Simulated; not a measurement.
# WO2 (model structure) sheet: optical absorption, part 2 of 2

Wanted: the polarisability per area and the absorbance of a WO2 (model structure) sheet. The cell was made here by substitution or stacking, whether or not such a phase is known.

DFT, PBE, plane-wave PAW, default files, scalar-relativistic, independent-particle optical response without local fields.

So far: The structure; Relaxation.

**3. Ground state and bands**

The self-consistent density comes first; it also tells whether there is a gap, which decides the occupations and the need for a Drude term.

This step: DFT, PBE, plane-wave PAW, default files, scalar-relativistic, ground state.

The cell differs from the one that the last finished run ended in (c 28.871 → 17.470 Å).

Input file input.yaml:

```yaml
crystal:
  lattice:
    - [2.8341158593, -3.2e-09, 0.0]
    - [-1.4170579269, 2.454416333, 0.0]
    - [0.0, 0.0, 17.47]
  atoms:
    - { symbol: W, position: [0.0, 0.0, 0.5] }
    - { symbol: O, position: [0.3333333333, 0.6666666667, 0.4292631814] }
    - { symbol: O, position: [0.3333333333, 0.6666666667, 0.5707368186] }
kpoints:
  mp_grid: { grid: [11, 11, 1] }
  band_path:
    path:
      - [0.0, 0.0, 0.0]
      - [0.5, 0.0, 0.0]
      - [0.33333333, 0.33333333, 0.0]
      - [0.0, 0.0, 0.0]
    npoints: 20
scf:
  occupations: { method: fermi_dirac, width: 0.05 }
  n_extra_bands: 7
hamiltonian:
  xc: pbe
  pseudopotentials: { kind: paw }
output:
  forces: true
  stress: true
  populations: true
  write_bands: true
```

The run is started by

```
> dft run input.yaml --threads 4 --pin off --max-ram 8192MiB --backend cpu --events-out ev --progress --plain --runs-dir out
```

Numbers of over 12 decimals in the logs are rounded to 6 here.

The program printed:

```text
[...]
Crystal: 3 atoms, lattice volume = 121.523 Å³
Basis set: ecut = 420 eV, 2387 PW (Γ), exchange–correlation on 40×40×240 points (8 copies of the dense FFT grid, shifted against one another)
Bands: 20, of which v1, the nominal top of the filled ones, is band 13 counted from 1 (12 counted from 0)
Symmetry: 12 space group operations
[...]
k-points: 16 of 121 (time reversal used)
[...]
SCF iter   1: F=—  HF=-11520.529385 eV  |F-HF|=—  |Δ(HF+E_count)|=         —  Δρ=6.78e-3  dr2=7.91e-2  ethr=1.77e-3  ⟨swp⟩=8.6  Hψ=2206  notcnv=0
[...]
SCF iter   7: F=-11520.520281 eV  HF=-11520.520281 eV  |F-HF|=1.04e-10  |Δ(HF+E_count)|=   1.17e-7  Δρ=3.05e-6  dr2=5.93e-9  ethr=3.11e-10  ⟨swp⟩=7.1  Hψ=1527  notcnv=0
SCF 1 converged in 7 iterations: F = -11520.520281 eV  dr2 = 5.93e-9
[...]
NSCF: frozen V_eff on 61 k-points
SCF converged after 7 iterations
Free energy (F): -11520.520281 eV
[...]
Internal energy: -11520.520281 eV  (E = F + TS)
E sigma→0 (E₀):  -11520.520281 eV
Entropy (-TS):   -0.000000 eV (-0.000 meV/atom)
Fermi energy:    -0.102226 eV
[...]
--- Forces (eV/Å), atoms counted from 1 ---
  atom   1  W     -0.00000000    -0.00000000     0.00000000
  atom   2  O      0.00000000    -0.00000000    -0.00366288
  atom   3  O      0.00000000    -0.00000000     0.00366288
  max |Σ_I F_I| component: 3.24e-16 eV/Å
--- Stress (GPa, compression-positive) ---
        0.015324      -0.000000       0.000000
        0.000000       0.015324       0.000000
        0.000000       0.000000       0.013776
  P = ⅓ Tr σ = 0.0148 GPa (0.148 kbar)
--- Band table (eV; the first three rows and the last of 16) ---
  k-point 0: bands = [... 9 lower, -5.3233, -5.3233, -4.3540, -0.8248, 1.0772, 1.0772, 2.0275, 2.1039, ... 3 higher]
  k-point 1: bands = [... 9 lower, -5.6309, -5.4822, -4.1731, -1.1093, 1.1170, 1.2317, 1.9627, 2.3214, ... 3 higher]
  k-point 2: bands = [... 9 lower, -6.1574, -5.8695, -4.0439, -1.8463, 1.2788, 1.6131, 1.8862, 2.8608, ... 3 higher]
  k-point 15: bands = [... 9 lower, -6.1679, -5.3913, -4.6429, -2.4804, 0.7090, 3.5007, 3.6564, 4.2172, ... 3 higher]
--- Löwdin populations: 3 sites ---
  site symbol       q [e]
     0      W     12.7308
     1      O      6.5544
     2      O      6.5544
  spilling = 0.006166 (of n_electrons = 26.000000)
```

Elapsed: 6.8 s, on 4 threads of Intel Xeon Platinum 8488C (Sapphire Rapids), shared host; peak memory 0.48 GiB.

Numbers from this step:

```
free energy                  : -11520.5203 eV
Fermi energy                 : -0.1022 eV
gap by band count            : 1.534 eV
electrons                    : 26
symmetry operations          : 12
gap on the path              : 1.370 eV
least direct gap on the path : 1.902 eV
```

There is a gap, 1.37 eV on the path, so no carriers' term is needed.

Electronic bands along the path, in eV, zero at the Fermi level; v1 is the highest filled band, c1 the lowest empty one:

| point | v4 | v3 | v2 | v1 | c1 | c2 | c3 | c4 |
| --- | --- | --- | --- | --- | --- | --- | --- | --- |
| Γ | -5.22 | -5.22 | -4.25 | -0.72 | 1.18 | 1.18 | 2.13 | 2.21 |
| M | -6.79 | -4.74 | -4.26 | -2.17 | 2.47 | 2.93 | 2.93 | 4.43 |
| K | -6.44 | -5.16 | -4.64 | -2.31 | 0.65 | 3.67 | 3.81 | 4.32 |
| Γ | -5.22 | -5.22 | -4.25 | -0.72 | 1.18 | 1.18 | 2.13 | 2.21 |

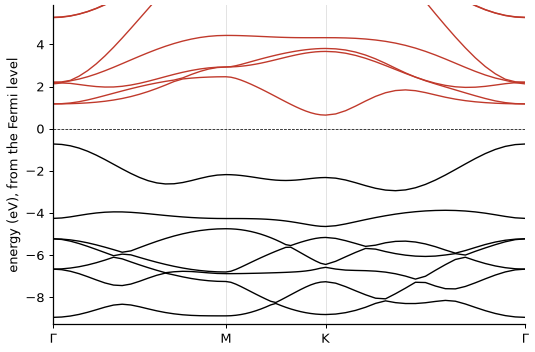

Electronic bands along the path; lines of filled and empty bands in two colours.

**4. Spectrum**

With the density converged, the vertical transitions are summed over the zone.

This step: DFT, PBE, plane-wave PAW, default files, scalar-relativistic, independent-particle optical response without local fields.

input.yaml, the sections that differ from step 3:

```yaml
kpoints:
  mp_grid: { grid: [11, 11, 1] }
scf:
  occupations: { method: fixed }
output:
  optics:
    e_range: [0, 15]
    de: 0.05
    sigma: 0.15
    nscf_kmesh: { grid: [21, 21, 1] }
    bands: { spectra_wanted_up_to: 15 }
# crystal, hamiltonian: as in step 3
```

The program printed:

```text
[...]
Crystal: 3 atoms, lattice volume = 121.523 Å³
Basis set: ecut = 420 eV, 2387 PW (Γ)
Bands: 17, of which v1, the nominal top of the filled ones, is band 13 counted from 1 (12 counted from 0)
Symmetry: 12 space group operations
[...]
k-points: 16 of 121 (time reversal used)
[...]
SCF iter   1: F=—  HF=-11520.529201 eV  |F-HF|=—  |Δ(HF+E_count)|=         —  Δρ=6.64e-3  dr2=7.69e-2  ethr=1.77e-3  ⟨swp⟩=6.7  Hψ=1635  notcnv=0  defer=18
[...]
SCF iter   9: F=-11520.520329 eV  HF=-11520.520329 eV  |F-HF|=1.82e-11  |Δ(HF+E_count)|=  2.47e-10  Δρ=1.04e-7  dr2=8.41e-12  ethr=1.00e-12  ⟨swp⟩=6.0  Hψ=1317  notcnv=0
SCF 1 converged in 9 iterations: F = -11520.520329 eV  dr2 = 8.41e-12
[...]
output.optics: what the bands over the 38 summed would add to eps1, eps2 and the energy-loss function is held between a lower and an upper bound (9 Lanczos steps). eps1, eps2 and their loss function (loss_summed_bands) are given on every row as the summed bands alone make them. Along an axis, on a row where the two bounds hold the loss function to about 1 % of the greater of itself and 0.5 % of |1/eps|, its cell (loss_completed) is given, with the completed eps1 and eps2 that it is formed of (a cell that is left empty reads nan in the table and null in the record). The two bounds hold it so along every axis on all 301 rows up to 15.000 eV. [rest of the remark cut]
SCF converged after 9 iterations
Free energy (F): -11520.520329 eV
[...]
Internal energy: -11520.520329 eV  (E = F + TS)
E sigma→0 (E₀):  -11520.520329 eV
Fermi energy:    -0.824819 eV
[...]
--- Band table (eV; the first three rows and the last of 16) ---
  k-point 0: bands = [... 9 lower, -5.3233, -5.3233, -4.3539, -0.8248, 1.0772, 1.0772, 2.0276, 2.1039]
  k-point 1: bands = [... 9 lower, -5.6308, -5.4822, -4.1731, -1.1093, 1.1170, 1.2317, 1.9627, 2.3214]
  k-point 2: bands = [... 9 lower, -6.1574, -5.8695, -4.0439, -1.8463, 1.2788, 1.6131, 1.8862, 2.8608]
  k-point 15: bands = [... 9 lower, -6.1679, -5.3912, -4.6429, -2.4804, 0.7090, 3.5007, 3.6564, 4.2172]
```

The job ended after 24 s (4 threads; peak memory 0.82 GiB).

This step gave:

```
static polarisability along x                         : 4.305 Å
onset (0.5 % absorbance, or the direct gap if higher) : 1.902 eV
strongest absorbance peak                             : 8.911 eV
peak absorbance                                       : 23.40 %
least direct gap on the mesh                          : 1.902 eV
bands summed                                          : 38
spectra valid up to                                   : 20.02 eV
program's estimate of the k-sum error in Im epsilon   : 0.06 %
electrons in the f-sum                                : 17.00
```

The absorbance of the free sheet, E ∥ x or y has structure finer than the step of the table below, so its rows give means over 0.5 eV, whole bins alone (the curve runs from 0 to 15 eV). Peaks (eV: height): 4.65: 20.2, 5.95: 10.4, 7.70: 19.2, 8.90: 23.4.

Table of absorbance of the free sheet, E ∥ x or y by photon energy; means over each step:

| photon energy (eV) | absorbance of the free sheet, E ∥ x or y (%) |
| --- | --- |
| 1.0 | 0 |
| 1.5 | 0.0370 |
| 2.0 | 3.24 |
| 2.5 | 4.11 |
| 3.0 | 6.67 |
| 3.5 | 9.16 |
| 4.0 | 11.1 |
| 4.5 | 17.0 |
| 5.0 | 10.5 |
| 5.5 | 6.14 |
| 6.0 | 8.50 |
| 6.5 | 4.26 |
| 7.0 | 7.43 |
| 7.5 | 16.4 |
| 8.0 | 16.9 |
| 8.5 | 18.4 |
| 9.0 | 20.5 |
| 9.5 | 13.5 |
| 10.0 | 10.2 |
| 10.5 | 6.73 |
| 11.0 | 5.36 |
| 11.5 | 5.07 |
| 12.0 | 4.25 |
| 12.5 | 4.06 |
| 13.0 | 3.38 |
| 13.5 | 3.24 |
| 14.0 | 3.14 |
| 14.5 | 3.42 |

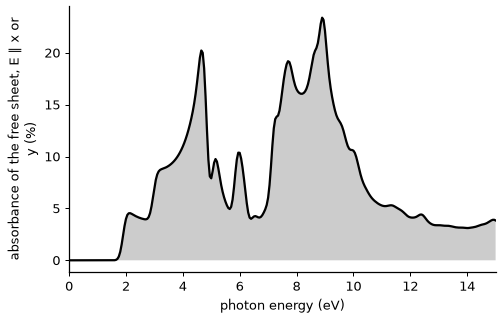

Absorbance of the free sheet, E ∥ x or y against photon energy.

The Im polarisability per area, E ∥ x or y has structure finer than the step of the table below, so its rows give means over 1 eV, whole bins alone (the curve runs from 0 to 15 eV). Peaks (eV: height): 2.1: 3.56, 4.7: 8.70, 6.0: 3.07, 7.7: 4.92, 8.9: 5.52.

The Im polarisability per area, E ∥ x or y by photon energy; means over each step:

| photon energy (eV) | Im polarisability per area, E ∥ x or y (Å) |
| --- | --- |
| 1 | 1.1e-5 |
| 2 | 2.04 |
| 3 | 3.64 |
| 4 | 5.18 |
| 5 | 4.49 |
| 6 | 1.89 |
| 7 | 2.09 |
| 8 | 4.16 |
| 9 | 4.18 |
| 10 | 1.80 |
| 11 | 0.839 |
| 12 | 0.610 |
| 13 | 0.434 |
| 14 | 0.370 |

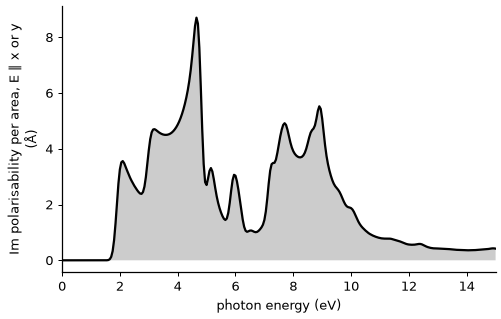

Im polarisability per area, E ∥ x or y against photon energy.

Table of Re polarisability per area, E ∥ x or y by photon energy:

| photon energy (eV) | Re polarisability per area, E ∥ x or y (Å) |
| --- | --- |
| 0 | 4.30 |
| 2 | 6.76 |
| 4 | 3.46 |
| 6 | 0.101 |
| 8 | 0.120 |
| 10 | -2.16 |
| 12 | -1.03 |
| 14 | -0.499 |

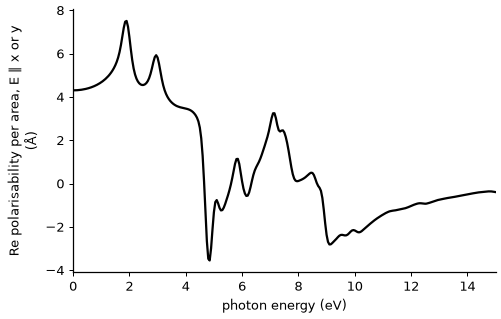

Re polarisability per area, E ∥ x or y against photon energy.

**5. Static response with local fields**

A static field by perturbation theory: the induced potential is included, and the Born charges come with it.

This step: DFT, PBE, plane-wave PAW, default files, scalar-relativistic, static field response by perturbation theory with local fields.

input.yaml, the sections that differ from step 4:

```yaml
crystal:
  lattice:
    - [2.8341158593, -3.2e-09, 0.0]
    - [-1.4170579269, 2.454416333, 0.0]
    - [0.0, 0.0, 17.47]
  atoms:
    - { symbol: W, position: [0.0, 0.0, 0.5] }
    - { symbol: O, position: [0.3333333333, 0.6666666667, 0.4292631814] }
    - { symbol: O, position: [0.3333333333, 0.6666666667, 0.5707368186] }
  periodic: [true, true, false]
dielectric: {}
# kpoints, scf, hamiltonian: as in step 4
# output: removed
```

The program printed:

```text
[...]
Warning: crystal.symmetry: narrowed to the stabiliser of the run's FFT grids — unitary ops 12 → 6. A dielectric: run reduces its k-points by its symmetry operations and, unless it solves one direction alone, fills in the field directions that it does not solve by them, which is exact only for operations that map its FFT grids onto themselves: under any other, a row that it fills in would bear another direction's share of the grids' error, or an atom's Born charges a like atom's. Excluded: 6 operations. The run can therefore solve more perturbations, solve them on more k-points, or both, and cost more. [rest of the remark cut]
[...]
Crystal: 3 atoms, lattice volume = 199.940 Å³
Basis set: ecut = 420 eV, 3913 PW (Γ), exchange–correlation on 40×40×400 points (8 copies of the dense FFT grid, shifted against one another)
Bands: 17, of which v1, the nominal top of the filled ones, is band 13 counted from 1 (12 counted from 0)
Symmetry: 12 space group operations
k-points: 36 of 121 (irreducible under 2 space group operations, time reversal used)
[...]
SCF iter   1: F=—  HF=-11520.527483 eV  |F-HF|=—  |Δ(HF+E_count)|=         —  Δρ=5.18e-3  dr2=7.62e-2  ethr=1.77e-3  ⟨swp⟩=7.7  Hψ=4383  notcnv=0  defer=58
[...]
SCF iter  10: F=-11520.520184 eV  HF=-11520.520184 eV  |F-HF|=1.64e-11  |Δ(HF+E_count)|=  7.28e-12  Δρ=1.13e-7  dr2=1.82e-11  ethr=1.00e-12  ⟨swp⟩=12.1  Hψ=3084  notcnv=0
SCF 1 converged in 10 iterations: F = -11520.520184 eV  dr2 = 1.82e-11
[...]
DFPT response loops at Γ: preconditioner auto → none (the input reference at scf.mixing.eps_inf says where Resta's filter doesn't serve); β = 0.50; Broyden in place of MSR1
── the response to a field inside a basis, on 12×12×1 k-points: an SCF that follows is theirs, and a resumed run solves both again ──
Bands: 14, of which v1, the nominal top of the filled ones, is band 13 counted from 1 (12 counted from 0)
k-points: 42 of 144 (irreducible under 2 space group operations, time reversal used)
[...]
Eigensolver: Dense (42 Hₖ)
SCF iter   1: F=—  HF=-11520.517232 eV  |F-HF|=—  |Δ(HF+E_count)|=         —  Δρ=2.04e-4  dr2=1.52e-5  ethr=1.00e-1
[...]
SCF iter   4: F=-11520.517236 eV  HF=-11520.517236 eV  |F-HF|=1.84e-8  |Δ(HF+E_count)|=   1.59e-6  Δρ=1.06e-5  dr2=6.92e-8  ethr=3.79e-8
SCF 1 converged in 4 iterations: F = -11520.517236 eV  dr2 = 6.92e-8
[...]
SCF converged after 10 iterations
Free energy (F): -11520.520184 eV
[...]
Internal energy: -11520.520184 eV  (E = F + TS)
E sigma→0 (E₀):  -11520.520184 eV
Fermi energy:    -6.319820 eV
[...]
--- Band table (eV; the first three rows and the last of 36) ---
  k-point 0: bands = [... 9 lower, -10.8183, -10.8183, -9.8488, -6.3198, -4.4179, -4.4179, -3.4675, -3.3912]
  k-point 1: bands = [... 9 lower, -11.1259, -10.9773, -9.6681, -6.6044, -4.3780, -4.2634, -3.5324, -3.1737]
  k-point 2: bands = [... 9 lower, -11.6523, -11.3645, -9.5387, -7.3414, -4.2162, -3.8819, -3.6088, -2.6343]
  k-point 35: bands = [... 9 lower, -11.5062, -10.9208, -9.7121, -8.4723, -3.8036, -2.6715, -2.5859, -1.4589]
--- Dielectric response (ions clamped): 3 representative field directions + reference, inside a basis on a mesh of 144 k-points (Σ response iterations 15) ---
  ε∞ (high-frequency dielectric tensor):
        2.804535    -0.000000     0.000000
       -0.000000     2.804535     0.000000
        0.000000     0.000000     1.118665
  α∞ (the layer's polarisability for a field applied outside it; Å, Gaussian; ε∞ is over the cell's 28.743 Å):
        4.127518    -0.000000     0.000000
       -0.000000     4.127518     0.000000
        0.000000     0.000000     0.271423
  Born effective charges Z* (e; rows j = field, columns β = displacement):
    site 0:
         3.39920   -0.00000    0.00000
        -0.00000    3.39920    0.00000
         0.00000    0.00000    0.41226
    site 1:
        -1.69960    0.00000   -0.00000
         0.00000   -1.69960   -0.00000
        -0.00000    0.00000   -0.20613
    site 2:
        -1.69960    0.00000   -0.00000
        -0.00000   -1.69960   -0.00000
        -0.00000   -0.00000   -0.20613
  Z* charge neutrality: 9.228e-4 e pre-enforcement
  solved inside a basis spanned on kpoints, on 12×12×1 k-points, its susceptibility summed on 16×16×1: ε∞ is read to err by 7.7e-3, Z* by 1.6e-2 e (field_mesh: kpoints solves on kpoints); Z* is corrected for what the basis lacks
```

Elapsed: 55 s, on 4 threads; peak memory 0.91 GiB; 1.9 min of CPU time.

Read-outs, printed or worked out from the files:

- static polarisability along x: 4.128 Å

Polarisability per area with local fields (Å):

```
4.13 0.00 0.00
0.00 4.13 0.00
0.00 0.00 0.27
```

Diagonal elements. Born, by row:

| atom | Z*xx (e) | Z*yy (e) | Z*zz (e) |
| --- | --- | --- | --- |
| W1 | 3.399 | 3.399 | 0.412 |
| O2 | -1.7 | -1.7 | -0.206 |
| O3 | -1.7 | -1.7 | -0.206 |

The principal values of the polarisability per area with local fields are 0.27, 4.13 and 4.13 Å.

**6. Results**

| Item | Value |
| --- | --- |
| gap on the path | 1.37 eV |
| least direct gap on the path | 1.90 eV |
| static polarisability along x | 4.30 Å |
| onset (0.5 % absorbance, or the direct gap if higher) | 1.90 eV |
| strongest absorbance peak | 8.91 eV |
| peak absorbance | 23.4 % |
| static polarisability along x (static response with local fields) | 4.13 Å |

At this level (PBE, independent particles) the WO2 sheet has a static in-plane polarisability of 4.30 Å (4.13 Å with local fields) and absorbs 4.4 % of green light at normal incidence. The gap is indirect (1.37 eV), so absorption without phonons can begin only at the direct gap of 1.90 eV. Lines 0.15 eV wide carry a tail of absorption under the direct gap, past the threshold already at 1.76 eV. In the base run the highest peak of the absorbance is 23.4 % of normally incident light, at 8.91 eV (E ∥ x, up to 15 eV). With local fields and the functional's kernel the static response is 4.13 against 4.30 for independent particles (-4 %). In the base spectrum excitons and phonon-assisted transitions are missing, and so are local fields; PBE gaps are as a rule too small, which pulls the onset down and the polarisability up. In the base run ε includes the program's bounded estimate of what the bands above those summed add. Spin-orbit coupling is left out although heavy atoms are present. In the base run the cell is 17.5 Å high, and the in-plane polarisability is (ε − 1) times that height over 4π; a run in another cell uses its own height.

[Logs are printed without paths, hosts, clocks, repeated set-up lines and the standing remarks that a program may print on its own settings, such as how far it seeks lower states.]

[Hosts, paths, dates, database ids (printed as entryN), source tags and the programs' standing remarks are cut or masked in the printed files.]
